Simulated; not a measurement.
# Na_i (void) (0) in a 54-atom cell of ZnSe (F-43m), part 2 of 2

How does the lattice of ZnSe (F-43m) respond to Na_i (void) at charge 0, and which states lie at the filling edge? The model is a cell of 54 host atoms with 1 Na put in.

Plane-wave PAW DFT, r2SCAN; relaxation and single points of a defect supercell.

So far: Starting point; Relaxation, r2SCAN.

## (2) Relaxation, r2SCAN (continued)

Level of this step: plane-wave PAW DFT, r2SCAN; relaxation of all atoms of a defect supercell; PAW set soft_1.

Step by step:

```csv
step,energy less that of the first step (eV),largest force component (eV/Å)
1,0.0000,1.2524
2,-0.9373,0.3976
3,-1.0546,0.1137
4,-1.0584,0.0306
5,-1.0584,0.0317
6,-1.0584,0.0305
7,-1.0584,0.0317
8,-1.0590,0.0037
9,-1.0590,0.0036
```

Relaxation step 5 was tried and not accepted.

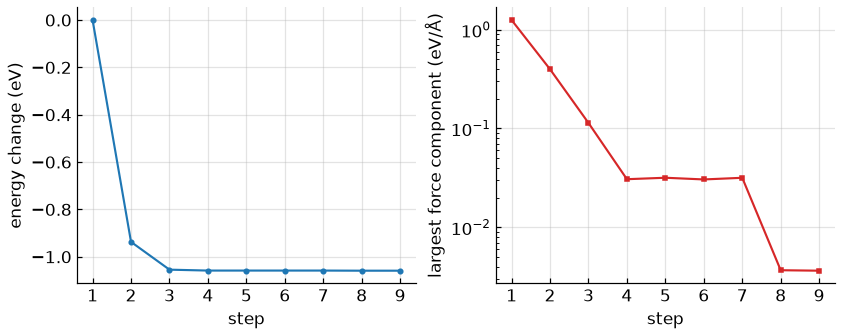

Energy and largest force along the relaxation.

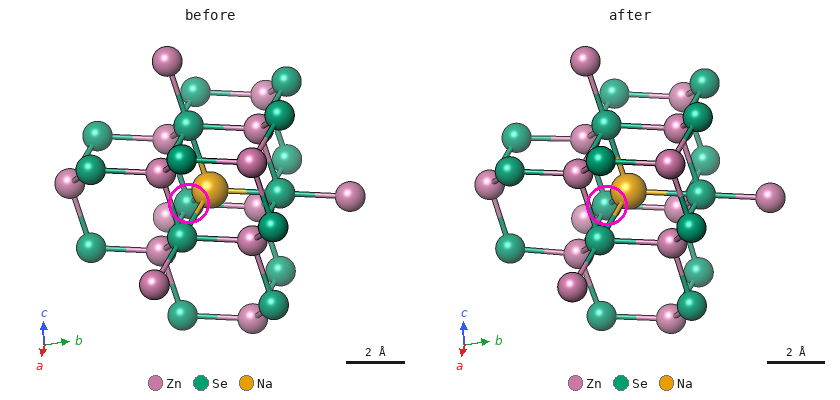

Before and after: the atoms that start within 5 Å of the centre. Se18, which moves most, is ringed if it is among them.

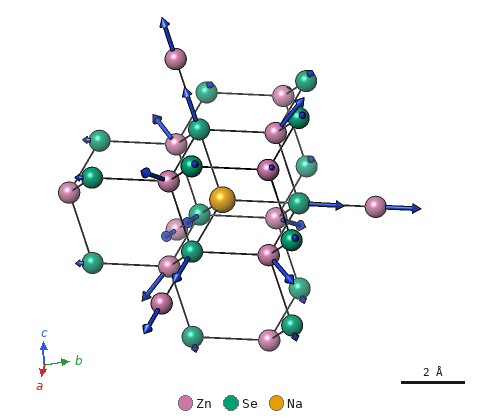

Displacements in the relaxation from the typed sites near the centre, exaggerated, the mean shift taken out; the longest in the cell stands for 0.11 Å.

The atoms that moved most (Å, from the sites as typed, ahead of the random displacement, the mean shift of all atoms taken out):

```
atom      dx      dy      dz  length
Se18  -0.065  -0.065  -0.065   0.113
Zn31   0.002   0.109   0.002   0.109
Zn23   0.002   0.002   0.109   0.109
 Zn1   0.109   0.002   0.002   0.109
Se14   0.058   0.057  -0.064   0.104
Se36  -0.063   0.057   0.058   0.103
 Se6   0.057  -0.063   0.057   0.103
Zn15   0.060   0.060  -0.058   0.103
```

The largest force component ends at 0.0036 eV/Å, within the tolerance of 0.02 eV/Å. The energy fell by 1.06 eV, counted from the randomly displaced start.

Neighbours of Na55 at the end:

```csv
atom,distance (Å)
Se36,2.556
Se14,2.556
Se6,2.557
Se18,2.565
Zn13,2.933
Zn35,2.933
Zn5,2.934
Zn31,2.942
Zn1,2.942
Zn23,2.942
```

## (3) Single point on the relaxed structure

The relaxed structure is kept and the sampling changed to a 2×2×2 shifted mesh. This run also reports how far each state near the gap is spread, and the spin density at the nuclei.

The sampling is now a 2×2×2 shifted mesh.

Contents of q0_M1.point/input.yaml:

```yaml
crystal:
  checkpoint: "../q0_M1.relax.run"
  host: checkpoint
basis:
  ecutwfc: 500
  xc_grid: 2
hamiltonian:
  xc: r2scan
  pseudopotentials: { kind: paw, paw: { folder: soft_1 } }
kpoints:
  mp_grid: { grid: [2, 2, 2], shift: [0.5, 0.5, 0.5] }
magnetization:
  spin_polarized: true
  initial_magnetization: 1
  spin_locking: { lock_magnetization: hard }
scf:
  occupations: { method: fermi_dirac, width: 0.01 }
  max_iter: 80
output:
  forces: true
  eigenvalues: true
  charged_corrections:
    epsilon: 7.48
    static_epsilon: 10.54
    defect_position: [0.166667, 0.833333, 0.833333]
  eigenstates: { localisation: true }
  populations: true
  efg: {}
  band_densities: [{ bands: [v1, v1] }, { bands: [c1, c1] }]
  write_density: true
  write_potential: true
  volumetric_format: npy
  elf: true
checkpoint:
  read: "../q0_M1.relax.run"
  write: "../q0_M1.point.run"
  compress: false
  write_wavefunctions: false
  write_every: 100000
```

On the command line:

```console
dft run input.yaml --threads 4 --pin off --max-ram 15073MiB --backend cpu --events-out ev --progress --plain --runs-dir out
```

Numbers of over 12 decimals in the logs are rounded to 6 here.

The log of the run:

```text
[...]
crystal.checkpoint: the structure is that of <dir>, a `relax` run, at its step 9: its result, under r2scan at a charge of 0 e; 55 atoms read, 0 with a starting moment; crystal.structure_sha256 for this input is
[...]
Crystal: 55 atoms, lattice volume = 1227.092 Å³
Basis set: ecut = 500 eV, 30923 PW (Γ), exchange–correlation on 180×180×180 points (8 copies of the dense FFT grid, shifted against one another)
Bands: 460, of which v1, the nominal top of the filled ones, is band 383 counted from 1 (382 counted from 0)
Symmetry: 1 space group operations
[...]
k-points: 4 of 8 (time reversal used)
[...]
Stability of the state it starts from, as read at its close in the collinear treatment: not read, because the mixer in use, unlike msr1, does not test its closes by its own steps (another_mixer); its run was given moments
Starting moments: Σ|m| = 1 μB on 55 of 55 sites; this step starts from the density that it was given
[...]
SCF iter   1: F=—  HF=-239235.540654 eV  |F-HF|=—  |Δ(HF+E_count)|=         —  Δρ=1.06e-3 (↑1.05e-3 ↓1.06e-3)  dr2=8.06e-2  dr2_τ=3.77e-4  dr2_m=2.29e-4  M=1.000 μB ∫|m|=1.052 μB  β_m=1.20  ethr=9.83e-6  ⟨swp⟩=6.8  Hψ=21465  notcnv=0
[...]
spin=Collinear: Kerker preconditioning applied to the charge; magnetization (m = ρ↑ − ρ↓) channel mixes plain (no charge-response kernel on spin).
SCF iter   2: F=—  HF=-239235.534202 eV  |F-HF|=—  |Δ(HF+E_count)|=   6.45e-3  Δρ=8.05e-4 (↑8.00e-4 ↓8.05e-4)  dr2=4.93e-2  dr2_τ=4.56e-5  dr2_m=1.26e-5  M=1.000 μB ∫|m|=1.048 μB  β_m=1.20  ethr=9.83e-6  ⟨swp⟩=2.4  Hψ=4305  notcnv=0  κ⁻¹=1.0e0(r=1)
[...]
SCF iter  12: F=-239235.526757 eV  HF=-239235.526757 eV  |F-HF|=7.45e-9  |Δ(HF+E_count)|=   9.72e-8  Δρ=8.05e-7 (↑8.04e-7 ↓8.05e-7)  dr2=1.79e-8  dr2_τ=6.72e-11  dr2_m=2.92e-10  M=1.000 μB ∫|m|=1.047 μB  ethr=1.27e-11  ⟨swp⟩=7.6  Hψ=22784  notcnv=0
SCF 1 converged in 12 iterations: F = -239235.526757 eV  dr2 = 1.79e-8
[...]
this state was not tested for a lower state beside it, because the mixer in use, unlike msr1, does not test its closes by its own steps (another_mixer; see scf.mixing.algorithm and scf.lower_state_search)
SCF converged after 12 iterations
Magnetization: 1.0000 μB (383.0000 up, 382.0000 down)
Absolute magnetization: 1.0465 μB (∫|ρ↑−ρ↓|, with the PAW one-centre terms)
[...]
Per-site moments (μB) at R_I (Å): [(0.012842, 0.994817), (0.010165, 0.994817), (0.00767411, 1.006415), [... 52 left out ...]
Free energy (F): -239235.526757 eV
[...]
Internal energy: -239235.520865 eV  (E = F + TS)
E sigma→0 (E₀):  -239235.523811 eV
Entropy (-TS):   -0.005892 eV (-0.107 meV/atom)
Fermi energy:    9.157862 (↑ 9.556516, ↓ 7.531402) eV
[...]
--- Forces (eV/Å), atoms counted from 1 ---
  atom   1  Zn    -0.06439063    -0.03045815    -0.02976278
  atom   2  Se     0.04777871     0.03999431     0.03968344
  [... 2 atoms left out ...]
  atom   5  Zn    -0.03902148    -0.01264819    -0.03557145
  atom   6  Se     0.08867103    -0.02485852     0.08620497
  [... 6 atoms left out ...]
  atom  13  Zn    -0.03920731    -0.03579083    -0.01341996
  atom  14  Se     0.08526964     0.08771362    -0.02392983
  [... 3 atoms left out ...]
  atom  18  Se     0.03791860     0.03908828     0.03694390
  [... 4 atoms left out ...]
  atom  23  Zn    -0.03242291    -0.03034630    -0.06610811
  [... 7 atoms left out ...]
  atom  31  Zn    -0.03250936    -0.06637428    -0.03043627
  [... 3 atoms left out ...]
  atom  35  Zn    -0.01061712    -0.03625916    -0.03716005
  atom  36  Se    -0.02653336     0.08979008     0.08771398
  [... 18 atoms left out ...]
  atom  55  Na    -0.01266945    -0.01538027    -0.01346628
  max |Σ_I F_I| component: 1.17e-3 eV/Å
--- PAW observables at the nuclei: V_zz in 10²¹ V/m², potentials from the cell's mean, atoms counted from 1 ---
  [... 8 lines on atoms farther from the defect left out ...]
  atom   5  Zn V_zz =    -2.732012   η = 0.5751   by run symmetry: allowed
            electrostatic potential = -3942.703026 V   contact ρ = 169883.060275 e/Å³   contact ρ_s (e/Å³): all electrons +1.879787, valence +1.897621
  atom   6  Se V_zz =    -2.625387   η = 0.2385   by run symmetry: allowed
[...]
atom  13  Zn V_zz =    -2.734479   η = 0.5753   by run symmetry: allowed
[...]
atom  14  Se V_zz =    -2.622572   η = 0.2396   by run symmetry: allowed
[...]
atom  18  Se V_zz =    -1.959177   η = 0.0035   by run symmetry: allowed
[...]
atom  23  Zn V_zz =    -3.012422   η = 0.6099   by run symmetry: allowed
[...]
atom  31  Zn V_zz =    -3.019418   η = 0.6106   by run symmetry: allowed
[...]
atom  35  Zn V_zz =    -2.741645   η = 0.5759   by run symmetry: allowed
[...]
atom  36  Se V_zz =    -2.624129   η = 0.2432   by run symmetry: allowed
[...]
atom  55  Na V_zz =    +0.026850   η = 0.1305   by run symmetry: allowed
[...]
--- Band table (eV; the first three rows and the last of 8) ---
[...]
[... further k-points left out ...]
--- Löwdin populations: 55 sites ---
  site symbol       q [e]    m [muB]
     0     Zn     10.7473     0.0287
     1     Se     17.1080     0.0121
  [... 2 atoms left out ...]
     4     Zn     10.7485     0.0296
     5     Se     17.1167     0.0159
  [... 6 atoms left out ...]
    12     Zn     10.7486     0.0297
    13     Se     17.1166     0.0159
  [... 3 atoms left out ...]
    17     Se     17.1156     0.0139
  [... 4 atoms left out ...]
    22     Zn     10.7471     0.0285
  [... 7 atoms left out ...]
    30     Zn     10.7473     0.0287
  [... 3 atoms left out ...]
    34     Zn     10.7485     0.0296
    35     Se     17.1168     0.0159
  [... 18 atoms left out ...]
    54     Na      8.4237     0.0320
  spilling = 0.006615 (of n_electrons = 765.000000)
--- Band densities, each state counted as filled ---
  window                                       electrons  max residual (eV)  cut levels
  bands: [v1, v1]                    1.000000 + 1.000000             3.9e-4           0
  bands: [c1, c1]                    1.000000 + 1.000000             2.4e-4           0
```

Wall time 17 min (4 threads of Arm Neoverse V1, shared host); peak memory 13 GiB.

Reading the cycles: dr2 is the Hartree energy of the density residual (eV), the measure of convergence; HF is the Harris–Foulkes estimate of the energy, which meets the free energy F at convergence.

Under r2SCAN at a 2×2×2 shifted mesh the largest force component on this structure is 0.09 eV/Å.

From eigenstates.tsv, first k-point; energies on the run's zero. The participation number counts the atoms that a state is spread over, of 55; bands count from 0.

```
spin  band  energy (eV)  occupation  participation  largest share on  share
down   376        5.674        1.00           44.6              Se46   0.04
down   377        5.682        1.00           37.4               Se8   0.04
down   378        5.876        1.00           42.5              Se10   0.03
down   379        5.876        1.00           42.5              Se38   0.03
down   380        6.291        1.00           40.9              Se28   0.03
down   381        6.292        1.00           40.9              Se40   0.03
down   382        8.764        0.00           53.6               Zn1   0.02
down   383        9.461        0.00           51.9               Zn1   0.03
down   384        9.631        0.00           51.5               Zn5   0.03
down   385        9.861        0.00           43.2              Zn17   0.05
down   386        9.873        0.00           36.6              Zn31   0.07
  up   378        5.867        1.00           42.5              Se10   0.03
  up   379        5.867        1.00           42.5              Se38   0.03
  up   380        6.283        1.00           40.9              Se28   0.04
  up   381        6.283        1.00           40.9              Se40   0.03
  up   382        8.714        1.00           53.4               Zn1   0.03
  up   383        9.405        1.00           51.2               Zn1   0.03
  up   384        9.576        0.12           50.6              Zn45   0.03
  up   385        9.823        0.00           43.0              Zn17   0.05
  up   386        9.828        0.00           35.2              Zn31   0.07
  up   387        9.829        0.00           35.3              Zn23   0.07
  up   388        9.942        0.00           40.6              Zn15   0.05
```

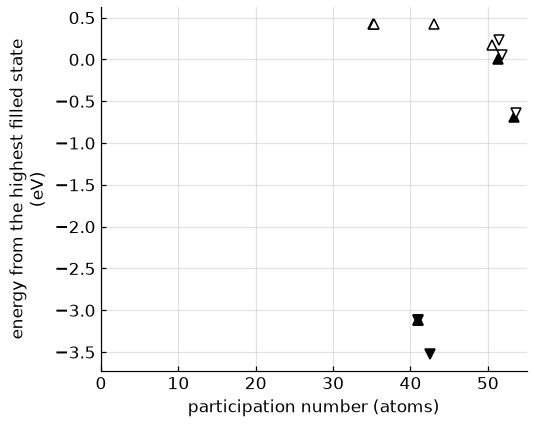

States next to the filling edge at the first k-point: energy against spread. Filled marks are occupied, open marks empty; triangles up and down are the spins.

Löwdin populations of the atoms near the centre, and their excess over far atoms of the same element, which can also hold differences between inequivalent host sites (the log counts sites from 0):

```csv
atom,distance from the centre (Å),electrons,excess
Na55,0.00,8.424,-
Se36,2.55,17.117,0.009
Se14,2.56,17.117,0.009
Se6,2.56,17.117,0.009
Se18,2.56,17.116,0.008
Zn35,2.93,10.749,0.030
Zn13,2.93,10.749,0.030
Zn5,2.93,10.748,0.030
```

The atoms' spheres hold 0.50 of the 1 μB, none over 0.02 μB.

Contact couplings A = (2/3) μ0 ge μB gN μN ρs / (2S h), for each element's most abundant magnetic isotope:

```
atom  isotope  distance from the centre (Å)  contact spin density (e/Å³)  A (MHz)
Se18     77Se                          2.56                         2.79    354.1
Se14     77Se                          2.56                         2.72    345.7
 Se6     77Se                          2.56                         2.72    344.9
Se36     77Se                          2.55                         2.72    344.7
Se32     77Se                          4.72                         1.79    227.6
 Se2     77Se                          4.72                         1.79    227.6
Se24     77Se                          4.72                         1.79    227.5
Se50     77Se                          4.72                         1.79    226.6
 Se8     77Se                          4.72                         1.79    226.6
Se34     77Se                          4.72                         1.79    226.6
```

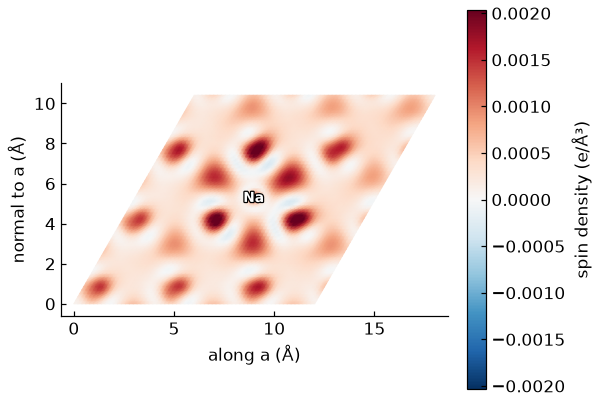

Spin density in the ac plane at fractional y = 0.833, through the centre, with atoms of Na within 0.45 Å of it.

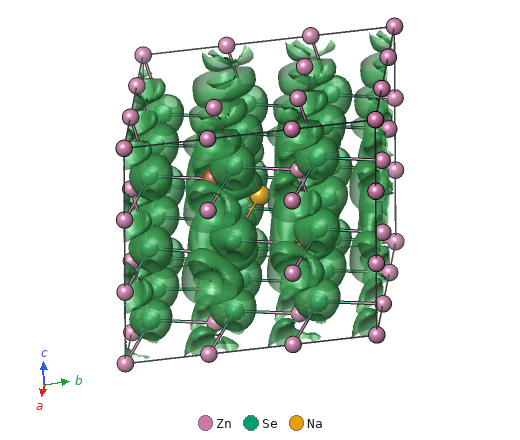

Surfaces of spin density = ±0.0015 e/Å³, which hold about 50 % of the integral of its size. The two colours are the two signs. Bonds to atoms that aren't drawn are left out.

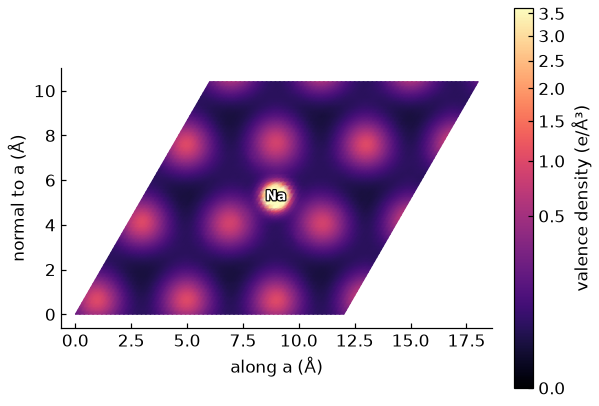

Valence density in the ac plane at fractional y = 0.833, through the centre, with atoms of Na within 0.45 Å of it. It is the smooth field of the valence electrons, not physical close to the nuclei. The colour scale is stretched toward low values.

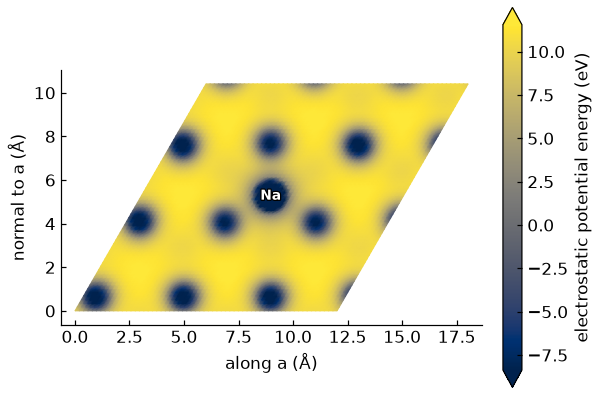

Electrostatic potential energy in the ac plane at fractional y = 0.833, through the centre, with atoms of Na within 0.45 Å of it. With pseudopotentials it is smooth inside the atoms' cores, unlike the true potential.

From the caveats of place-levels on the r2SCAN run of this state at a 2×2×2 shifted mesh, each cut to its opening words:

- charge 0 (1 μB): a band-filling correction moves a carrier to the host's band edge, which changes its energy by -0.924 eV
- charge 0 (1 μB): its moments are held at its close (magnetization.spin_locking), by a field of 0.396 eV a Bohr magneton, and its energy and levels are of the state that this [...]
- charge 0 (1 μB): flagged: stability check not made

## (4) Results

- charge: 0
- total moment: 1.00 μB, locked in the input
- energy gained in the first finished relaxation of this state as set up: 1.06 eV, from the start as set up
- largest displacement from the places given at the start: 0.11 Å
- neighbours of Na55: Se 2.56, Se 2.56, Se 2.56, Se 2.57, Zn 2.93, Zn 2.93, Zn 2.93, Zn 2.94, Zn 2.94, Zn 2.94 Å
- states at the filling edge: filled in part

What this shows: At charge 0 the cell relaxes by 1.06 eV from its start (a figure that depends in part on that start) in its first finished relaxation; after the last one (r2SCAN) atoms stand up to 0.11 Å from the places given at the start. place-levels (r2SCAN) holds charge 0 at 1 μB, and puts (+1/0) at 1.86 eV (with band filling) above the valence top, with a gap of 1.86 eV. The energy fell by 1.059 eV from the randomly displaced start; against the sites as typed, Se18 ends farthest off, by 0.11 Å, once the mean shift is taken out. Under r2SCAN at a 2×2×2 shifted mesh, some levels at the filling edge are filled in part, under a smearing of 0.01 eV. Under r2SCAN at a 2×2×2 shifted mesh, the place-levels run that reads this state adds a band-filling term of -0.92 eV, which it does where it finds carriers beyond a band edge of the host. Under r2SCAN the spin or a carrier reads as spread out; as far as it is, those hyperfine couplings shrink as the cell grows and aren't those of a centre alone. Limits: r2SCAN makes the gap too small and tends to spread out bound carriers.

[Logs are printed without paths, hosts, clocks, repeated set-up lines and the standing remarks that a program may print on its own settings, such as how far it seeks lower states.]

[Hosts, paths, dates, database ids (printed as entryN), source tags and the programs' standing remarks are cut or masked in the printed files.]

[A defect's name tells the site on which it was built; relaxed atoms can leave that site.]

[For some hosts the program warned that the k-mesh of the response run may be too coarse for force constants and the static dielectric constant; such warnings are not shown here.]
